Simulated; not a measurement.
# TiSiH₃+ (singlet): SPW92, PBE, r2SCAN, PBE0, B3LYP, wB97M-V, B2PLYP, PBE-QIDH over vertical gaps between states and displaced geometries, def2-SVP

How well do these functionals follow the top wave-function level for TiSiH₃+ (singlet) over vertical gaps between states and displaced geometries?

The runs use an electronic-structure code, Gaussian basis; def2-SVP, all electrons in the functionals, frozen cores in the correlation of double hybrids and RPA.

The runs, in order: SPW92, PBE, r2SCAN, PBE0, B3LYP, wB97M-V, B2PLYP, PBE-QIDH, at charge 1, singlet; charge 1, triplet; displaced geometry v1; displaced geometry v2 (not every functional at every point).

7 further runs of the same task are left out: 3 that didn't finish, 4 set aside as unsound or not needed.

## (1) The geometry

The geometry is a PBE0/def2-TZVP stationary point (not a proven minimum).

5 atoms, charge 1, spin multiplicity 1.

Atoms are counted from 1 here; the program's logs count them from 0.

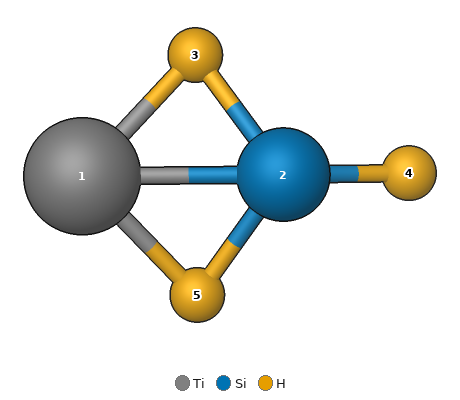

The geometry (titanium grey, silicon blue, hydrogen amber); atoms are numbered from 1 in the order of the file.

No dispersion term is added; wB97M-V holds VV10 nonlocal correlation. B3LYP takes the VWN-RPA correlation.

The geometry shown and the zero of energy belong to the point charge 1, singlet. The yardstick, UCCSD(T), and other wave-function levels (R restricted, U unrestricted, valence and pair active spaces) come from earlier runs.

## (2) SPW92, charge 1, singlet

in.yaml

```yaml
crystal:
  periodic: [false, false, false]
  atoms:
    - {symbol: Ti, position_ang: [-0.014158, 0.000000, 0.843664]}
    - {symbol: Si, position_ang: [0.070970, 0.000000, -1.313265]}
    - {symbol: H, position_ang: [-0.411098, 1.287194, -0.395178]}
    - {symbol: H, position_ang: [-0.482980, 0.000001, -2.682032]}
    - {symbol: H, position_ang: [-0.411099, -1.287194, -0.395179]}
basis:
  gaussian: {orbitals: def2-SVP}
total_charge: 1
magnetization: {spin_polarized: true, initial_magnetization: 0}
hamiltonian: {xc: {name: SPW92}}
```

Command:

```console
dft run in.yaml --threads 1 --pin off --events-out ev --progress --plain --max-ram 2393MiB
```

Log (excerpt; [...] marks lines left out):

```text
Functional definition: SPW92
  name "SPW92"
  cite "Dirac, Proc. Camb. Phil. Soc. 26, 376 (1930) doi:10.1017/S0305004100016108"
  cite "Slater, Phys. Rev. 81, 385 (1951) doi:10.1103/PhysRev.81.385"
  cite "Perdew & Wang, Phys. Rev. B 45, 13244 (1992) doi:10.1103/PhysRevB.45.13244"
[...]
750 factors; their error is unknown
[...]
mean field -30937.95803635 eV, -1136.9489873349 hartree, gradient 6.5e-6 eV, S^2 0.710953; 17 other end points of the search recorded, 0 dependent functions left out
reference -30937.95808317 eV, -1136.9489890552 hartree; 19, 19 occupied and 45, 45 virtual orbitals, 750 factors
Total energy: -30937.95808317 eV, -1136.9489890552 hartree
```

Wall time 16 s (1 thread of Arm Neoverse V2, shared host).

From the report: ⟨S²⟩ of the determinant 0.711 (pure singlet: 0.00). The determinant is far from a pure spin state, so its energy mixes those of several spin states (harmless only where they are near-degenerate, as at dissociation).

## (3) SPW92, displaced geometry v1

in.yaml

```yaml
crystal:
  periodic: [false, false, false]
  atoms:
    - {symbol: Ti, position_ang: [-0.012502, 0.005485, 0.849585]}
    - {symbol: Si, position_ang: [0.071793, -0.010658, -1.318497]}
    - {symbol: H, position_ang: [-0.362311, 1.335846, -0.443023]}
    - {symbol: H, position_ang: [-0.536970, -0.014161, -2.700075]}
    - {symbol: H, position_ang: [-0.507473, -1.285177, -0.464711]}
basis:
  gaussian: {orbitals: def2-SVP}
total_charge: 1
magnetization: {spin_polarized: true, initial_magnetization: 0}
hamiltonian: {xc: {name: SPW92}}
```

Same command.

Log (excerpt; [...] marks lines left out):

```text
Functional definition: SPW92
  name "SPW92"
  cite "Dirac, Proc. Camb. Phil. Soc. 26, 376 (1930) doi:10.1017/S0305004100016108"
  cite "Slater, Phys. Rev. 81, 385 (1951) doi:10.1103/PhysRev.81.385"
  cite "Perdew & Wang, Phys. Rev. B 45, 13244 (1992) doi:10.1103/PhysRevB.45.13244"
[...]
750 factors; their error is unknown
[...]
mean field -30937.94528117 eV, -1136.9485185906 hartree, gradient 4.0e-6 eV, S^2 0.761851; 12 other end points of the search recorded, 0 dependent functions left out
reference -30937.94532799 eV, -1136.9485203109 hartree; 19, 19 occupied and 45, 45 virtual orbitals, 750 factors
Total energy: -30937.94532799 eV, -1136.9485203109 hartree
```

Wall time 7.5 s (1 thread of Arm Neoverse V2, shared host).

From the report: ⟨S²⟩ of the determinant 0.762 (pure singlet: 0.00). The determinant is far from a pure spin state, so its energy mixes those of several spin states (harmless only where they are near-degenerate, as at dissociation).

From charge 1, singlet: +0.013 eV.

## (4) SPW92, displaced geometry v2

in.yaml

```yaml
crystal:
  periodic: [false, false, false]
  atoms:
    - {symbol: Ti, position_ang: [0.047048, -0.000402, 0.840258]}
    - {symbol: Si, position_ang: [-0.032699, 0.007972, -1.305077]}
    - {symbol: H, position_ang: [-0.438146, 1.262742, -0.395170]}
    - {symbol: H, position_ang: [-0.426920, -0.079721, -2.663810]}
    - {symbol: H, position_ang: [-0.458097, -1.386049, -0.479840]}
basis:
  gaussian: {orbitals: def2-SVP}
total_charge: 1
magnetization: {spin_polarized: true, initial_magnetization: 0}
hamiltonian: {xc: {name: SPW92}}
```

Launched as before.

Log (excerpt; [...] marks lines left out):

```text
Functional definition: SPW92
  name "SPW92"
  cite "Dirac, Proc. Camb. Phil. Soc. 26, 376 (1930) doi:10.1017/S0305004100016108"
  cite "Slater, Phys. Rev. 81, 385 (1951) doi:10.1103/PhysRev.81.385"
  cite "Perdew & Wang, Phys. Rev. B 45, 13244 (1992) doi:10.1103/PhysRevB.45.13244"
[...]
750 factors; their error is unknown
[...]
mean field -30937.78023919 eV, -1136.9424534096 hartree, gradient 8.5e-6 eV, S^2 0.701586; 12 other end points of the search recorded, 0 dependent functions left out
reference -30937.78028226 eV, -1136.9424549924 hartree; 19, 19 occupied and 45, 45 virtual orbitals, 750 factors
Total energy: -30937.78028226 eV, -1136.9424549924 hartree
```

It took 7.5 s on 1 thread of Arm Neoverse V2, shared host.

From the report: ⟨S²⟩ of the determinant 0.702 (pure singlet: 0.00). The determinant is far from a pure spin state, so its energy mixes those of several spin states (harmless only where they are near-degenerate, as at dissociation).

From charge 1, singlet: +0.178 eV.

## (5) PBE, charge 1, singlet

in.yaml

```yaml
crystal:
  periodic: [false, false, false]
  atoms:
    - {symbol: Ti, position_ang: [-0.014158, 0.000000, 0.843664]}
    - {symbol: Si, position_ang: [0.070970, 0.000000, -1.313265]}
    - {symbol: H, position_ang: [-0.411098, 1.287194, -0.395178]}
    - {symbol: H, position_ang: [-0.482980, 0.000001, -2.682032]}
    - {symbol: H, position_ang: [-0.411099, -1.287194, -0.395179]}
basis:
  gaussian: {orbitals: def2-SVP}
total_charge: 1
magnetization: {spin_polarized: true, initial_magnetization: 0}
hamiltonian: {xc: {name: PBE}}
output: {orbitals: {seedname: orbitals}}
```

The command is unchanged.

Log (excerpt; [...] marks lines left out):

```text
Functional definition: PBE
  name "PBE"
  cite "Perdew, Burke & Ernzerhof, Phys. Rev. Lett. 77, 3865 (1996) doi:10.1103/PhysRevLett.77.3865"
  parent pbe
[...]
750 factors; their error is unknown
[...]
mean field -31015.71078632 eV, -1139.8063481933 hartree, gradient 8.4e-6 eV, S^2 0.797097; 14 other end points of the search recorded, 0 dependent functions left out
reference -31015.71083527 eV, -1139.8063499922 hartree; 19, 19 occupied and 45, 45 virtual orbitals, 750 factors
Total energy: -31015.71083527 eV, -1139.8063499922 hartree
```

Wall time 33 s (1 thread of Arm Neoverse V2, shared host).

From the report: ⟨S²⟩ of the determinant 0.797 (pure singlet: 0.00). The determinant is far from a pure spin state, so its energy mixes those of several spin states (harmless only where they are near-degenerate, as at dissociation).

## (6) PBE, charge 1, triplet

in.yaml, as its differences from that of step 5:

```diff
@@ -11,3 +11,3 @@
 total_charge: 1
-magnetization: {spin_polarized: true, initial_magnetization: 0}
+magnetization: {spin_polarized: true, initial_magnetization: 2}
 hamiltonian: {xc: {name: PBE}}
```

The command is unchanged.

Log (excerpt; [...] marks lines left out):

```text
Functional definition: PBE
  name "PBE"
  cite "Perdew, Burke & Ernzerhof, Phys. Rev. Lett. 77, 3865 (1996) doi:10.1103/PhysRevLett.77.3865"
  parent pbe
[...]
750 factors; their error is unknown
[...]
mean field -31015.88574156 eV, -1139.8127776799 hartree, gradient 1.4e-6 eV, S^2 2.037016; 9 other end points of the search recorded, 0 dependent functions left out
reference -31015.88579353 eV, -1139.8127795899 hartree; 20, 18 occupied and 44, 46 virtual orbitals, 750 factors
Total energy: -31015.88579353 eV, -1139.8127795899 hartree
```

Wall time 16 s (1 thread of Arm Neoverse V2, shared host).

From the report: ⟨S²⟩ of the determinant 2.037 (pure triplet: 2.00).

From charge 1, singlet: -0.175 eV.

## (7) PBE, displaced geometry v1

in.yaml

```yaml
crystal:
  periodic: [false, false, false]
  atoms:
    - {symbol: Ti, position_ang: [-0.012502, 0.005485, 0.849585]}
    - {symbol: Si, position_ang: [0.071793, -0.010658, -1.318497]}
    - {symbol: H, position_ang: [-0.362311, 1.335846, -0.443023]}
    - {symbol: H, position_ang: [-0.536970, -0.014161, -2.700075]}
    - {symbol: H, position_ang: [-0.507473, -1.285177, -0.464711]}
basis:
  gaussian: {orbitals: def2-SVP}
total_charge: 1
magnetization: {spin_polarized: true, initial_magnetization: 0}
hamiltonian: {xc: {name: PBE}}
output: {orbitals: {seedname: orbitals}}
```

The command is unchanged.

Log (excerpt; [...] marks lines left out):

```text
Functional definition: PBE
  name "PBE"
  cite "Perdew, Burke & Ernzerhof, Phys. Rev. Lett. 77, 3865 (1996) doi:10.1103/PhysRevLett.77.3865"
  parent pbe
[...]
750 factors; their error is unknown
[...]
mean field -31015.72818185 eV, -1139.8069874675 hartree, gradient 3.6e-6 eV, S^2 0.834059; 12 other end points of the search recorded, 0 dependent functions left out
reference -31015.72823070 eV, -1139.8069892624 hartree; 19, 19 occupied and 45, 45 virtual orbitals, 750 factors
Total energy: -31015.72823070 eV, -1139.8069892624 hartree
```

Wall time 16 s (1 thread of Arm Neoverse V2, shared host).

From the report: ⟨S²⟩ of the determinant 0.834 (pure singlet: 0.00). The determinant is far from a pure spin state, so its energy mixes those of several spin states (harmless only where they are near-degenerate, as at dissociation).

From charge 1, singlet: -0.017 eV.

## (8) PBE, displaced geometry v2

in.yaml

```yaml
crystal:
  periodic: [false, false, false]
  atoms:
    - {symbol: Ti, position_ang: [0.047048, -0.000402, 0.840258]}
    - {symbol: Si, position_ang: [-0.032699, 0.007972, -1.305077]}
    - {symbol: H, position_ang: [-0.438146, 1.262742, -0.395170]}
    - {symbol: H, position_ang: [-0.426920, -0.079721, -2.663810]}
    - {symbol: H, position_ang: [-0.458097, -1.386049, -0.479840]}
basis:
  gaussian: {orbitals: def2-SVP}
total_charge: 1
magnetization: {spin_polarized: true, initial_magnetization: 0}
hamiltonian: {xc: {name: PBE}}
output: {orbitals: {seedname: orbitals}}
```

The command is unchanged.

Log (excerpt; [...] marks lines left out):

```text
Functional definition: PBE
  name "PBE"
  cite "Perdew, Burke & Ernzerhof, Phys. Rev. Lett. 77, 3865 (1996) doi:10.1103/PhysRevLett.77.3865"
  parent pbe
[...]
750 factors; their error is unknown
[...]
mean field -31015.54384210 eV, -1139.8002131067 hartree, gradient 5.8e-6 eV, S^2 0.788670; 12 other end points of the search recorded, 0 dependent functions left out
reference -31015.54388719 eV, -1139.8002147635 hartree; 19, 19 occupied and 45, 45 virtual orbitals, 750 factors
Total energy: -31015.54388719 eV, -1139.8002147635 hartree
```

Run time: 21 s. Hardware: 1 thread of Arm Neoverse V2, shared host.

From the report: ⟨S²⟩ of the determinant 0.789 (pure singlet: 0.00). The determinant is far from a pure spin state, so its energy mixes those of several spin states (harmless only where they are near-degenerate, as at dissociation).

From charge 1, singlet: +0.167 eV.

## (9) r2SCAN, charge 1, singlet

in.yaml

```yaml
crystal:
  periodic: [false, false, false]
  atoms:
    - {symbol: Ti, position_ang: [-0.014158, 0.000000, 0.843664]}
    - {symbol: Si, position_ang: [0.070970, 0.000000, -1.313265]}
    - {symbol: H, position_ang: [-0.411098, 1.287194, -0.395178]}
    - {symbol: H, position_ang: [-0.482980, 0.000001, -2.682032]}
    - {symbol: H, position_ang: [-0.411099, -1.287194, -0.395179]}
basis:
  gaussian: {orbitals: def2-SVP}
total_charge: 1
magnetization: {spin_polarized: true, initial_magnetization: 0}
hamiltonian: {xc: {name: r2SCAN}}
```

The command is unchanged.

Log (excerpt; [...] marks lines left out):

```text
Functional definition: r2SCAN
  name "r2SCAN"
  cite "Furness, Kaplan, Ning, Perdew & Sun, J. Phys. Chem. Lett. 11, 8208 (2020) doi:10.1021/acs.jpclett.0c02405"
  cite "Furness, Kaplan, Ning, Perdew & Sun, J. Phys. Chem. Lett. 11, 9248 (2020) doi:10.1021/acs.jpclett.0c03077"
  parent r2scan
[...]
750 factors; their error is unknown
[...]
mean field -31024.40945010 eV, -1140.1260181913 hartree, gradient 6.8e-6 eV, S^2 0.850110; 15 other end points of the search recorded, 0 dependent functions left out
reference -31024.40946825 eV, -1140.1260188581 hartree; 19, 19 occupied and 45, 45 virtual orbitals, 750 factors
Total energy: -31024.40946825 eV, -1140.1260188581 hartree
```

Wall time 1.7 min (1 thread of Arm Neoverse V2, shared host).

From the report: ⟨S²⟩ of the determinant 0.850 (pure singlet: 0.00). The determinant is far from a pure spin state, so its energy mixes those of several spin states (harmless only where they are near-degenerate, as at dissociation).

## (10) r2SCAN, charge 1, triplet

in.yaml, as its differences from that of step 9:

```diff
@@ -11,3 +11,3 @@
 total_charge: 1
-magnetization: {spin_polarized: true, initial_magnetization: 0}
+magnetization: {spin_polarized: true, initial_magnetization: 2}
 hamiltonian: {xc: {name: r2SCAN}}
```

Same command.

Log (excerpt; [...] marks lines left out):

```text
Functional definition: r2SCAN
  name "r2SCAN"
  cite "Furness, Kaplan, Ning, Perdew & Sun, J. Phys. Chem. Lett. 11, 8208 (2020) doi:10.1021/acs.jpclett.0c02405"
  cite "Furness, Kaplan, Ning, Perdew & Sun, J. Phys. Chem. Lett. 11, 9248 (2020) doi:10.1021/acs.jpclett.0c03077"
  parent r2scan
[...]
750 factors; their error is unknown
[...]
mean field -31024.75890773 eV, -1140.1388605223 hartree, gradient 7.7e-6 eV, S^2 2.086574; 8 other end points of the search recorded, 0 dependent functions left out
reference -31024.75892595 eV, -1140.1388611918 hartree; 20, 18 occupied and 44, 46 virtual orbitals, 750 factors
Total energy: -31024.75892595 eV, -1140.1388611918 hartree
```

Wall time 26 s (1 thread of Arm Neoverse V2, shared host).

From the report: ⟨S²⟩ of the determinant 2.087 (pure triplet: 2.00).

From charge 1, singlet: -0.349 eV.

## (11) r2SCAN, displaced geometry v1

in.yaml

```yaml
crystal:
  periodic: [false, false, false]
  atoms:
    - {symbol: Ti, position_ang: [-0.012502, 0.005485, 0.849585]}
    - {symbol: Si, position_ang: [0.071793, -0.010658, -1.318497]}
    - {symbol: H, position_ang: [-0.362311, 1.335846, -0.443023]}
    - {symbol: H, position_ang: [-0.536970, -0.014161, -2.700075]}
    - {symbol: H, position_ang: [-0.507473, -1.285177, -0.464711]}
basis:
  gaussian: {orbitals: def2-SVP}
total_charge: 1
magnetization: {spin_polarized: true, initial_magnetization: 0}
hamiltonian: {xc: {name: r2SCAN}}
```

Launched as before.

Log (excerpt; [...] marks lines left out):

```text
Functional definition: r2SCAN
  name "r2SCAN"
  cite "Furness, Kaplan, Ning, Perdew & Sun, J. Phys. Chem. Lett. 11, 8208 (2020) doi:10.1021/acs.jpclett.0c02405"
  cite "Furness, Kaplan, Ning, Perdew & Sun, J. Phys. Chem. Lett. 11, 9248 (2020) doi:10.1021/acs.jpclett.0c03077"
  parent r2scan
[...]
750 factors; their error is unknown
[...]
mean field -31024.42363508 eV, -1140.1265394795 hartree, gradient 8.3e-6 eV, S^2 0.880255; 11 other end points of the search recorded, 0 dependent functions left out
reference -31024.42365326 eV, -1140.1265401475 hartree; 19, 19 occupied and 45, 45 virtual orbitals, 750 factors
Total energy: -31024.42365326 eV, -1140.1265401475 hartree
```

Wall time 37 s (1 thread of Arm Neoverse V2, shared host).

From the report: ⟨S²⟩ of the determinant 0.880 (pure singlet: 0.00). The determinant is far from a pure spin state, so its energy mixes those of several spin states (harmless only where they are near-degenerate, as at dissociation).

From charge 1, singlet: -0.014 eV.

## (12) r2SCAN, displaced geometry v2

in.yaml

```yaml
crystal:
  periodic: [false, false, false]
  atoms:
    - {symbol: Ti, position_ang: [0.047048, -0.000402, 0.840258]}
    - {symbol: Si, position_ang: [-0.032699, 0.007972, -1.305077]}
    - {symbol: H, position_ang: [-0.438146, 1.262742, -0.395170]}
    - {symbol: H, position_ang: [-0.426920, -0.079721, -2.663810]}
    - {symbol: H, position_ang: [-0.458097, -1.386049, -0.479840]}
basis:
  gaussian: {orbitals: def2-SVP}
total_charge: 1
magnetization: {spin_polarized: true, initial_magnetization: 0}
hamiltonian: {xc: {name: r2SCAN}}
output: {forces: true}
```

Launched as before.

Log:

```text
Functional definition: r2SCAN
  name "r2SCAN"
  cite "Furness, Kaplan, Ning, Perdew & Sun, J. Phys. Chem. Lett. 11, 8208 (2020) doi:10.1021/acs.jpclett.0c02405"
  cite "Furness, Kaplan, Ning, Perdew & Sun, J. Phys. Chem. Lett. 11, 9248 (2020) doi:10.1021/acs.jpclett.0c03077"
  parent r2scan
  parameter k0 = 0.174
  parameter k1 = 0.065
  parameter a1 = 4.9479
  exchange = r2scan_x(k0 = k0, k1 = k1, a1 = a1)
  correlation = r2scan_c
750 factors; their error is unknown
mean field evaluation 1: about -31016.9443 eV, gradient 3.3e1 eV
mean field evaluation 2: about -30984.4396 eV, gradient 6.0e1 eV
mean field evaluation 4: about -31018.0847 eV, gradient 3.0e1 eV
mean field evaluation 8: about -31023.9057 eV, gradient 2.7e-1 eV
mean field evaluation 16: about -31023.8479 eV, gradient 2.7e-3 eV
mean field evaluation 32: about -31024.2556 eV, gradient 5.0e-3 eV
mean field evaluation 64: about -31023.9039 eV, gradient 3.4e0 eV
mean field evaluation 96: about -31024.2530 eV, gradient 1.8e-1 eV
mean field -31024.25559863 eV, -1140.1203642539 hartree, gradient 6.5e-7 eV, S^2 0.845440; 11 other end points of the search recorded, 0 dependent functions left out
the calculation of the forces begins
reference -31024.25561470 eV, -1140.1203648446 hartree; 19, 19 occupied and 45, 45 virtual orbitals, 750 factors
Total energy: -31024.25561470 eV, -1140.1203648446 hartree
Atom 0 at     0.047048    -0.000402     0.840258 Å, force     0.152417    -0.437070     1.154587 eV/Å
Atom 1 at    -0.032699     0.007972    -1.305077 Å, force     0.998154    -0.745118     0.072590 eV/Å
Atom 2 at    -0.438146     1.262742    -0.395170 Å, force    -0.525930     0.090778    -0.109333 eV/Å
Atom 3 at    -0.426920    -0.079721    -2.663810 Å, force    -0.567408     0.137592    -1.275584 eV/Å
Atom 4 at    -0.458097    -1.386049    -0.479840 Å, force    -0.057234     0.953817     0.157739 eV/Å
Dipole moment:     0.004755     0.029065     0.757813 e Å
```

Wall time 43 s (1 thread of Arm Neoverse V2, shared host).

From the report: ⟨S²⟩ of the determinant 0.845 (pure singlet: 0.00). The determinant is far from a pure spin state, so its energy mixes those of several spin states (harmless only where they are near-degenerate, as at dissociation).

From charge 1, singlet: +0.154 eV.

## (13) PBE0, charge 1, singlet

in.yaml

```yaml
crystal:
  periodic: [false, false, false]
  atoms:
    - {symbol: Ti, position_ang: [-0.014158, 0.000000, 0.843664]}
    - {symbol: Si, position_ang: [0.070970, 0.000000, -1.313265]}
    - {symbol: H, position_ang: [-0.411098, 1.287194, -0.395178]}
    - {symbol: H, position_ang: [-0.482980, 0.000001, -2.682032]}
    - {symbol: H, position_ang: [-0.411099, -1.287194, -0.395179]}
basis:
  gaussian: {orbitals: def2-SVP}
total_charge: 1
magnetization: {spin_polarized: true, initial_magnetization: 0}
hamiltonian: {xc: {name: PBE0}}
output: {orbitals: {seedname: orbitals}}
```

The command is unchanged.

Log (excerpt; [...] marks lines left out):

```text
Functional definition: PBE0
  name "PBE0"
  cite "Adamo & Barone, J. Chem. Phys. 110, 6158 (1999) doi:10.1063/1.478522"
  cite "Perdew, Burke & Ernzerhof, Phys. Rev. Lett. 77, 3865 (1996) doi:10.1103/PhysRevLett.77.3865"
  parent pbe
[...]
675 factors; integrals over basis functions are off by at most 1.1e-3 eV
[...]
mean field -31017.08260039 eV, -1139.8567614307 hartree, gradient 7.1e-6 eV, S^2 0.857983; 8 other end points of the search recorded, 0 dependent functions left out
reference -31017.08263445 eV, -1139.8567626821 hartree; 19, 19 occupied and 45, 45 virtual orbitals, 675 factors
Total energy: -31017.08263445 eV, -1139.8567626821 hartree
```

Wall time 20 s (1 thread of Arm Neoverse V2, shared host).

From the report: ⟨S²⟩ of the determinant 0.858 (pure singlet: 0.00). The determinant is far from a pure spin state, so its energy mixes those of several spin states (harmless only where they are near-degenerate, as at dissociation).

## (14) PBE0, charge 1, triplet

in.yaml, as its differences from that of step 13:

```diff
@@ -11,3 +11,3 @@
 total_charge: 1
-magnetization: {spin_polarized: true, initial_magnetization: 0}
+magnetization: {spin_polarized: true, initial_magnetization: 2}
 hamiltonian: {xc: {name: PBE0}}
```

Same command.

Log (excerpt; [...] marks lines left out):

```text
Functional definition: PBE0
  name "PBE0"
  cite "Adamo & Barone, J. Chem. Phys. 110, 6158 (1999) doi:10.1063/1.478522"
  cite "Perdew, Burke & Ernzerhof, Phys. Rev. Lett. 77, 3865 (1996) doi:10.1103/PhysRevLett.77.3865"
  parent pbe
[...]
675 factors; integrals over basis functions are off by at most 1.1e-3 eV
[...]
mean field -31017.39636784 eV, -1139.8682921718 hartree, gradient 4.4e-6 eV, S^2 2.083595; 5 other end points of the search recorded, 0 dependent functions left out
reference -31017.39640371 eV, -1139.8682934899 hartree; 20, 18 occupied and 44, 46 virtual orbitals, 675 factors
Total energy: -31017.39640371 eV, -1139.8682934899 hartree
```

It took 12 s on 1 thread of Arm Neoverse V2, shared host.

From the report: ⟨S²⟩ of the determinant 2.084 (pure triplet: 2.00).

From charge 1, singlet: -0.314 eV.

(Continued in part 2 of 3.)
